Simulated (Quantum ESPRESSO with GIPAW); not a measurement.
# LiAlH4: how strain moves the 27Al line

GIPAW runs (PBEsol, plane-wave PAW from pslibrary 1.0.0 recipes, cutoffs 55 and 330 Ry, one 5×5×6 mesh for all shielding runs; Quantum ESPRESSO with GIPAW, a patched development version; no spin-orbit coupling, no macroscopic shape term) on LiAlH4, space group C2/c before straining. The cell below is strained equally along all axes, and the atoms are relaxed in pw.x at each strain, zero included.

```
CELL_PARAMETERS angstrom
3.20027 -5.21327 0.00000
3.20027 5.21327 0.00000
-3.14198 0.00000 3.24745
ATOMIC_POSITIONS crystal
Al 0.12527 0.87473 0.75000
Al 0.87473 0.12527 0.25000
Li 0.62760 0.37240 0.75000
Li 0.37240 0.62760 0.25000
H 0.29545 0.21109 0.82292
H 0.70455 0.78891 0.17708
H 0.21109 0.29545 0.32292
H 0.78891 0.70455 0.67708
H 0.96505 0.38238 0.67907
H 0.03495 0.61762 0.32093
H 0.38238 0.96505 0.17907
H 0.61762 0.03495 0.82093
```

The cell is a computed entry of the Materials Project; it need not be the form that is stable at ambient conditions.

The bonds are those of Al (atom 1; AlH4). One row is withheld.

| strain (%) | mean bond (Å) | σ_iso Al (ppm) | σ_iso Li (ppm) | σ_iso H(1) (ppm) | σ_iso H(2) (ppm) | span Al (ppm) |
| --- | --- | --- | --- | --- | --- | --- |
| -2 | 1.6525 | 500.15 | 87.360 | 21.520 | 21.628 | 23.5 |
| -1.5 | 1.6540 | 498.28 | 87.386 | 21.569 | 21.674 | 23.9 |
| -1 | 1.6553 | 496.44 | 87.414 | 21.617 | 21.720 | 24.4 |
| 0 | 1.6580 | 492.86 | 87.474 | 21.713 | 21.811 | 25.5 |
| +0.5 | 1.6590 | 491.10 | 87.508 | 21.762 | 21.858 | 25.9 |
| +1 | 1.6602 | 489.39 | 87.543 | 21.810 | 21.902 | 26.3 |
| +2 | 1.6624 | ? | ? | ? | ? | ? |

**Task.** Fit σ_iso of Al against strain, judge whether a straight line is enough, and predict the withheld row at +2 %.

1. With n = 6: Σx = -3.000, Σy = 2968.22, Σx² = 8.5000, Σxy = -1509.220.

2. Slope b = (nΣxy − ΣxΣy)/(nΣx² − (Σx)²) = -3.59 ppm per %, intercept a = (Σy − bΣx)/n = 492.91 ppm.

3. Residuals (run less line), in the order of the table: +0.07, -0.01, -0.06, -0.05, -0.02, +0.07 ppm. They bend in one sense; the largest is 0.6 % of the range of σ, so a line serves for most purposes and a parabola takes up the rest: σ = 492.85 − 3.527 x + 0.060 x², with residuals of 0.01 ppm or less.

4. At +2 % (outside the fitted range) the line gives 485.74 ppm and the parabola 486.04 ppm.

5. The run gives:

| strain (%) | mean bond (Å) | σ_iso Al (ppm) | σ_iso Li (ppm) | σ_iso H(1) (ppm) | σ_iso H(2) (ppm) | span Al (ppm) |
| --- | --- | --- | --- | --- | --- | --- |
| +2 | 1.6624 | 486.09 | 87.617 | 21.905 | 21.991 | 27.3 |

Prediction less run: the line misses by -0.35 ppm, the parabola by -0.05 ppm. By the parabola, a strain of +1 % changes σ of Al by -3.47 ppm and one of −1 % by +3.59 ppm; the mean slope is -3.59 ppm per %, or 14 ppm for 0.01 Å of mean bond length. The shift moves the opposite way, scaled by the slope of a reference line. Over the table σ of Li goes from 87.36 to 87.62 ppm. Over the table σ of H(1) goes from 21.52 to 21.90 ppm. Over the table σ of H(2) goes from 21.63 to 21.99 ppm. Zero strain is the database's lattice with relaxed atoms, not this functional's rest cell, and neither cutoff nor mesh was tested for the slopes. The omitted shape term, common to all sites, changes with strain too. This build of gipaw.x prints that it is not audited and that its numbers are no references by themselves. The relaxations ran on cheaper settings and stop at small residual forces, which adds noise that small residuals can't be told from. 27Al is quadrupolar, so a real line also moves with the field gradient, which is not computed here.

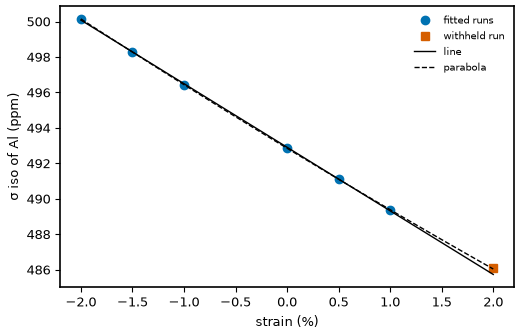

σ_iso of Al against strain.

Measured cost of this study's runs, whether or not they are used above (PBEsol, LiAlH4, 12 atoms), all on 4 MPI ranks of Arm Neoverse V1, shared host:

| program | run | k-mesh | cutoff | runs | wall time |
| --- | --- | --- | --- | --- | --- |
| Quantum ESPRESSO's pw.x | SCF | 5×5×6 | 55 Ry | 8 | 28 to 36 s each |
| Quantum ESPRESSO's pw.x | relaxation of atoms | 4×4×5 | 50 Ry | 1 | 3.8 min |
| Quantum ESPRESSO's gipaw.x | NMR shieldings | 5×5×6 | 55 Ry | 7 | 7.1 to 8.4 min each |
| Quantum ESPRESSO's pw.x | relaxation of atoms | 5×5×6 | 50 Ry | 6 | 83 s to 1.8 min each |

Each time is that of one step. Some steps read the files of earlier runs, which need not all be listed here.

[Banner, clock, file and message-heading lines were taken out of the pw.x and gipaw.x logs.]

[Logs are printed without paths, hosts, clocks, repeated set-up lines and the standing remarks that a program may print on its own settings, such as how far it seeks lower states.]

[Hosts, paths, dates, database ids (printed as entryN), source tags and the programs' standing remarks are cut or masked in the printed files.]

[This study's Quantum ESPRESSO runs used a patched development version (8.0dev).]
